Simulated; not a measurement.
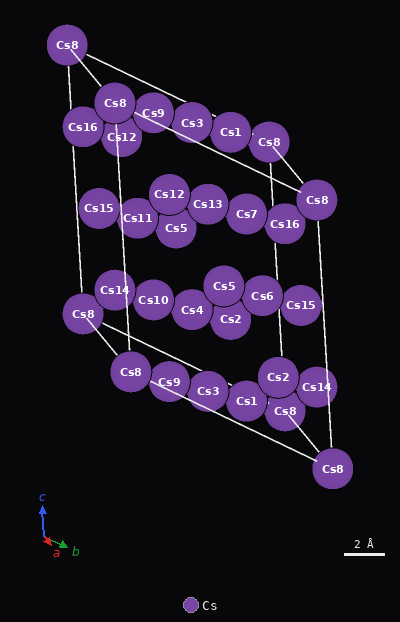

Figure 1. The input geometry (spheres-only view of the cell of the calculation, seen slightly off an axis; atoms are numbered from 1 in the order of the input).

## Single-point calculation, with input and output: Cs

System: Cs (Fm-3m, 16 atoms in the cell).
Method: DFT PBE, scalar-relativistic, plane waves, PAW, no spin polarisation.

The structure derives from a Materials Project entry. It belongs to a series of runs on one base structure; here: the relaxed cell repeated 16 times, on the trajectory's mesh. Figures and captions count atoms from 1; the log counts them from 0 in places.

## Input
```yaml
crystal:
  lattice:
    - [-7.89667148, -7.89667148, 7.89667148]
    - [7.89667148, -7.89667148, -7.89667148]
    - [7.89667148, 7.89667148, 7.89667148]
  atoms:
    - { symbol: Cs, position: [0.25, 0.75, 0.0] }
    - { symbol: Cs, position: [0.0, 0.75, 0.25] }
    - { symbol: Cs, position: [0.5, 0.5, 0.0] }
    - { symbol: Cs, position: [0.25, 0.5, 0.25] }
    - { symbol: Cs, position: [0.0, 0.5, 0.5] }
    - { symbol: Cs, position: [0.75, 0.75, 0.5] }
    - { symbol: Cs, position: [0.5, 0.75, 0.75] }
    - { symbol: Cs, position: [0.0, 0.0, 0.0] }
    - { symbol: Cs, position: [0.75, 0.25, 0.0] }
    - { symbol: Cs, position: [0.5, 0.25, 0.25] }
    - { symbol: Cs, position: [0.25, 0.25, 0.5] }
    - { symbol: Cs, position: [0.0, 0.25, 0.75] }
    - { symbol: Cs, position: [0.75, 0.5, 0.75] }
    - { symbol: Cs, position: [0.75, 0.0, 0.25] }
    - { symbol: Cs, position: [0.5, 0.0, 0.5] }
    - { symbol: Cs, position: [0.25, 0.0, 0.75] }
  symmetry: { detect: false }
basis:
  ecutwfc: 420
kpoints:
  mp_grid: { grid: [2, 2, 2], shift: [0.5, 0.5, 0.5] }
hamiltonian:
  xc: pbe
scf:
  occupations: { method: gaussian, width: 0.1 }
output:
  forces: true
  stress: true
  eigenvalues: true
```

Launched with:
```bash
dft run input.yaml --threads 4 --pin off --max-ram 5120MiB --backend cpu --events-out ev --progress --plain --runs-dir out
```

## What the program printed
```
Engine: dft, x86_64-unknown-linux-gnu
Pseudopotentials: kind: paw
Pseudopotential: Cs, paw, valence charge 9, recommended cutoff 420 eV (normal), Cs.paw
Functional definition: PBE
  parameter kappa = 0.804
  parameter beta = 0.06672455060314922
  exchange = pbe_x(kappa = kappa, mu = beta*pi^2/3)
  correlation = pbe_c(beta = beta)
Crystal: 16 atoms, lattice volume = 1969.664 Å³
Basis set: ecut = 420 eV, 38511 PW (Γ), exchange–correlation on 192×192×192 points (8 copies of the dense FFT grid, shifted against one another)
Bands: 88, of which v1, the nominal top of the filled ones, is band 72 counted from 1 (71 counted from 0)
Symmetry: 1 space group operations
k-points: 4 of 8 (time reversal used)
Non-local potential: Cs, projectors of the file, l = 0: 3, l = 1: 2, l = 2: 2, l = 3: 2
PAW form: soft (Blöchl's): semilocal exchange-correlation on the pseudo side does not see the compensation charge
PAW one-centre angular grid: Cs, 194 points (default); XC on 64 Gauss nodes
Initial density: superposition of atomic densities (neutral atoms: chi_scale 0, normalization atom), corrected by the library's trained network
Initial wavefunctions: pseudopotential atomic-orbital guess
Functional: x = pbe(κ = 0.804, μ = 0.2195149727645171), c = pbe(β = 0.06672455060314922)
SCF iter   1: F=—  HF=-90732.176866 eV  |F-HF|=—  |Δ(HF+E_count)|=         —  Δρ=2.95e-4  dr2=1.83e-3  ethr=1.77e-3  ⟨swp⟩=8.5  Hψ=1437  notcnv=0
preconditioner: auto → Resta (q_TF=auto, 1.764 Å⁻¹)  ε∞=8.4  [insulator: Δε(μ)=0.297 eV  Ē_g=1.228 eV  σ=0.100 eV  W_gap=0.85  n_scr=176 (ndim 8)  ℏωp=3.3 eV  f_vac=0.000  D(μ)=23.12/eV (n_scr^D=86)  ε∞_Penn≈8.4]
SCF iter   2: F=—  HF=-90732.184209 eV  |F-HF|=—  |Δ(HF+E_count)|=   7.34e-3  Δρ=1.65e-4  dr2=7.41e-4  ethr=1.27e-6  ⟨swp⟩=4.8  Hψ=984  notcnv=0  defer=2
SCF iter   3: F=—  HF=-90732.185196 eV  |F-HF|=—  |Δ(HF+E_count)|=   9.87e-4  Δρ=4.21e-5  dr2=8.94e-5  ethr=5.15e-7  ⟨swp⟩=2.0  Hψ=595  notcnv=0  defer=2
SCF iter   4: F=—  HF=-90732.184944 eV  |F-HF|=—  |Δ(HF+E_count)|=   2.52e-4  Δρ=1.60e-5  dr2=1.82e-5  ethr=6.21e-8  ⟨swp⟩=2.8  Hψ=633  notcnv=0  defer=2
SCF iter   5: F=—  HF=-90732.184959 eV  |F-HF|=—  |Δ(HF+E_count)|=   1.49e-5  Δρ=5.97e-6  dr2=1.72e-6  ethr=1.27e-8  ⟨swp⟩=2.5  Hψ=399  notcnv=0  defer=2
SCF iter   6: F=—  HF=-90732.184960 eV  |F-HF|=—  |Δ(HF+E_count)|=   1.50e-6  Δρ=2.60e-6  dr2=3.66e-7  ethr=1.20e-9  ⟨swp⟩=2.8  Hψ=413  notcnv=0  defer=2
SCF iter   7: F=-90732.184960 eV  HF=-90732.184960 eV  |F-HF|=1.71e-8  |Δ(HF+E_count)|=   1.81e-7  Δρ=9.18e-7  dr2=5.29e-8  ethr=6.94e-11  ⟨swp⟩=30.8  Hψ=2273  notcnv=0
SCF 1 converged in 7 iterations: F = -90732.184960 eV  dr2 = 5.29e-8
  greatest PAW one-centre occupation: 0.930 electrons in one spin orbital (limit 2), on the Cs atom at site 5 (counted from 0), in its partial waves of l = 0
```

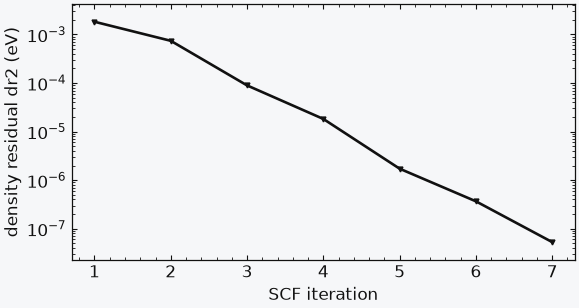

Figure 2. Convergence of the self-consistent field: density residual dr2 against the SCF iteration. The residual falls at every step.

```
SCF converged after 7 iterations
Free energy (F): -90732.184960 eV
Harris-Foulkes:  -90732.184960 eV  (|F-HF|=1.71e-8)
Internal energy: -90732.069533 eV  (E = F + TS)
E sigma→0 (E₀):  -90732.127247 eV
Entropy (-TS):   -0.115427 eV (-7.214 meV/atom)
Fermi energy:    1.916170 eV
--- Per-component energies (eV) ---
  E_band       = -1518.244164
  E_kinetic    = 2249.547904
  E_local      = -6502.164648  (includes V_loc(G=0)·N_el)
  E_nonlocal   = 483.276598
  E_hartree    = 2287.291380
  E_xc         = -2764.352120
  E_vxc        = -1990.454004  (∫ρ·V_xc dr)
  E_paw        = -81068.042752  (= ΣΔE_a)
  E_vpaw       = -333.024563  (= ΣTr[D̂ρ^β])
  E_aug_tail   = -0.000022  (compensation charges beyond the density's cutoff)
  E_ewald      = -5417.625871
  E_smearing   = -0.115427  (= −TS)
  E_closure    = 0.000000  (closes the sum)
  Σ components = -90732.184960   (vs F -90732.184960, Δ=0.00e0)
--- Forces (eV/Å), atoms counted from 1 ---
  atom   1  Cs    -0.00000057     0.00000017     0.00000042
  atom   2  Cs    -0.00000013    -0.00000007    -0.00000010
  atom   3  Cs     0.00000089    -0.00000007    -0.00000044
  atom   4  Cs    -0.00000009    -0.00000075     0.00000025
  atom   5  Cs    -0.00000002     0.00000037     0.00000017
  atom   6  Cs     0.00000007     0.00000011    -0.00000051
  atom   7  Cs    -0.00000014     0.00000020     0.00000006
  atom   8  Cs    -0.00000002     0.00000060    -0.00000012
  atom   9  Cs    -0.00000020     0.00000037     0.00000027
  atom  10  Cs     0.00000056    -0.00000061     0.00000002
  atom  11  Cs     0.00000042    -0.00000000     0.00000006
  atom  12  Cs    -0.00000051    -0.00000028     0.00000004
  atom  13  Cs    -0.00000006    -0.00000061    -0.00000035
  atom  14  Cs    -0.00000015     0.00000057     0.00000039
  atom  15  Cs    -0.00000037     0.00000064     0.00000054
  atom  16  Cs     0.00000011    -0.00000042    -0.00000019
  max |Σ_I F_I| component: 5.10e-7 eV/Å
--- Stress (GPa, compression-positive) ---
       -0.108094       0.000000      -0.000001
        0.000000      -0.108093      -0.000001
       -0.000001      -0.000001      -0.108093
  P = ⅓ Tr σ = -0.1081 GPa (-1.081 kbar)
--- Band table (eV) ---
  k-point 0: bands = ["-21.9332", "-21.9332", "-21.9332", "-21.9332", "-21.9303", "-21.9303", "-21.9303", "-21.9303", "-21.9303", "-21.9303", "-21.9303", "-21.9303", "-21.9303", "-21.9303", "-21.9303", "-21.9303", "-8.7797", "-8.7797", "-8.7797", "-8.7797", "-8.7797", "-8.7797", "-8.7797", "-8.7797", "-8.7797", "-8.7797", "-8.7797", "-8.7797", "-8.7453", "-8.7453", "-8.7453", "-8.7453", "-8.7337", "-8.7337", "-8.7337", "-8.7337", "-8.7337", "-8.7337", "-8.7337", "-8.7337", "-8.7337", "-8.7337", "-8.7337", "-8.7337", "-8.7181", "-8.7181", "-8.7181", "-8.7181", "-8.7181", "-8.7181", "-8.7181", "-8.7181", "-8.7181", "-8.7181", "-8.7181", "-8.7181", "-8.6985", "-8.6984", "-8.6984", "-8.6984", "-8.6984", "-8.6984", "-8.6984", "-8.6984", "0.9163", "0.9163", "0.9163", "0.9163", "2.1411", "2.1411", "2.1411", "2.1411", "2.1411", "2.1411", "2.1411", "2.1411", "2.1411", "2.1411", "2.1411", "2.1411", "2.9119", "2.9119", "2.9119", "2.9119", "2.9119", "2.9119", "2.9119", "2.9119"]
  k-point 1: bands = ["-21.9345", "-21.9321", "-21.9321", "-21.9321", "-21.9320", "-21.9310", "-21.9310", "-21.9310", "-21.9310", "-21.9304", "-21.9300", "-21.9300", "-21.9300", "-21.9300", "-21.9296", "-21.9296", "-8.7864", "-8.7864", "-8.7864", "-8.7864", "-8.7828", "-8.7828", "-8.7778", "-8.7678", "-8.7678", "-8.7678", "-8.7678", "-8.7546", "-8.7546", "-8.7546", "-8.7546", "-8.7539", "-8.7539", "-8.7539", "-8.7539", "-8.7394", "-8.7394", "-8.7308", "-8.7308", "-8.7246", "-8.7246", "-8.7193", "-8.7193", "-8.7193", "-8.7193", "-8.7182", "-8.7181", "-8.7181", "-8.7181", "-8.7175", "-8.7175", "-8.7175", "-8.7175", "-8.7066", "-8.7059", "-8.7059", "-8.7059", "-8.7059", "-8.7052", "-8.7052", "-8.7052", "-8.7051", "-8.6968", "-8.6968", "0.5422", "1.2752", "1.2752", "1.2752", "1.2752", "1.8359", "1.8359", "1.8359", "1.8359", "1.8450", "2.4201", "2.4201", "2.4201", "2.4201", "2.4486", "2.4486", "2.8783", "2.8783", "2.8783", "2.8783", "3.0473", "3.0473", "3.0671", "3.0671"]
  k-point 2: bands = ["-21.9345", "-21.9321", "-21.9321", "-21.9321", "-21.9320", "-21.9310", "-21.9310", "-21.9310", "-21.9310", "-21.9304", "-21.9300", "-21.9300", "-21.9300", "-21.9300", "-21.9296", "-21.9296", "-8.7864", "-8.7864", "-8.7864", "-8.7864", "-8.7828", "-8.7828", "-8.7778", "-8.7678", "-8.7678", "-8.7678", "-8.7678", "-8.7546", "-8.7546", "-8.7546", "-8.7546", "-8.7539", "-8.7539", "-8.7539", "-8.7539", "-8.7394", "-8.7394", "-8.7308", "-8.7308", "-8.7246", "-8.7246", "-8.7193", "-8.7193", "-8.7193", "-8.7193", "-8.7182", "-8.7181", "-8.7181", "-8.7181", "-8.7175", "-8.7175", "-8.7175", "-8.7175", "-8.7066", "-8.7059", "-8.7059", "-8.7059", "-8.7059", "-8.7052", "-8.7052", "-8.7052", "-8.7051", "-8.6968", "-8.6968", "0.5422", "1.2752", "1.2752", "1.2752", "1.2752", "1.8359", "1.8359", "1.8359", "1.8359", "1.8450", "2.4201", "2.4201", "2.4201", "2.4201", "2.4486", "2.4486", "2.8783", "2.8783", "2.8783", "2.8783", "3.0473", "3.0473", "3.0671", "3.0671"]
  k-point 3: bands = ["-21.9345", "-21.9321", "-21.9321", "-21.9320", "-21.9320", "-21.9310", "-21.9310", "-21.9310", "-21.9310", "-21.9304", "-21.9300", "-21.9300", "-21.9300", "-21.9300", "-21.9296", "-21.9296", "-8.7864", "-8.7864", "-8.7864", "-8.7864", "-8.7828", "-8.7828", "-8.7778", "-8.7678", "-8.7678", "-8.7678", "-8.7678", "-8.7546", "-8.7546", "-8.7546", "-8.7546", "-8.7539", "-8.7539", "-8.7539", "-8.7539", "-8.7394", "-8.7394", "-8.7308", "-8.7308", "-8.7246", "-8.7246", "-8.7193", "-8.7193", "-8.7193", "-8.7193", "-8.7182", "-8.7182", "-8.7181", "-8.7181", "-8.7175", "-8.7175", "-8.7175", "-8.7175", "-8.7066", "-8.7059", "-8.7059", "-8.7059", "-8.7059", "-8.7052", "-8.7052", "-8.7052", "-8.7051", "-8.6968", "-8.6968", "0.5422", "1.2752", "1.2752", "1.2752", "1.2752", "1.8359", "1.8359", "1.8359", "1.8359", "1.8450", "2.4201", "2.4201", "2.4201", "2.4201", "2.4486", "2.4486", "2.8783", "2.8783", "2.8783", "2.8783", "3.0473", "3.0473", "3.0671", "3.0671"]
```

## Key numbers

| quantity | value |
| --- | --- |
| outcome | converged |
| space group (tolerance 0.01 Å) | Fm-3m (225) |
| electrons treated | 144 |
| free energy | −90732.1850 eV |
| Fermi energy | 1.916 eV |
| gap on the k-point mesh | none (metallic) |
| pressure | −0.11 GPa |
| largest force (length of the vector) | under 0.001 eV/Å |
| hardware | 4 threads of an x86-64 CPU, shared host |
| wall time | 21 s (CPU time 73 s) |
| peak memory | 3.4 GiB |
